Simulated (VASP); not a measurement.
# Bands of Ir₂P along high-symmetry lines, by element

Ir₂P, cubic, space group Fm3̄m (No. 225); a = 5.548 Å. An r²SCAN calculation by VASP (7 × 7 × 7 k-points). The size of the dots shows how much of each state lies on each element, as shares of the weight projected on atoms.

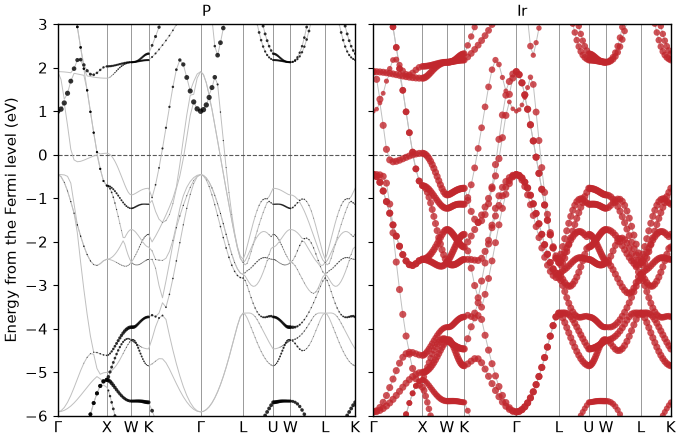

Within 0.3 eV of the Fermi level the states on these lines have 99 % of their weight on Ir and 1 % on P. No spin–orbit coupling is included, which for Ir changes the bands noticeably.

Measured cost: 4.4 min on 2 MPI ranks of AMD EPYC 7R43 (Zen 3), shared host (VASP, SCF and bands, r2SCAN+rVV10, PIr2, 3 atoms, k-mesh 7×7×7, cutoff 400 eV).
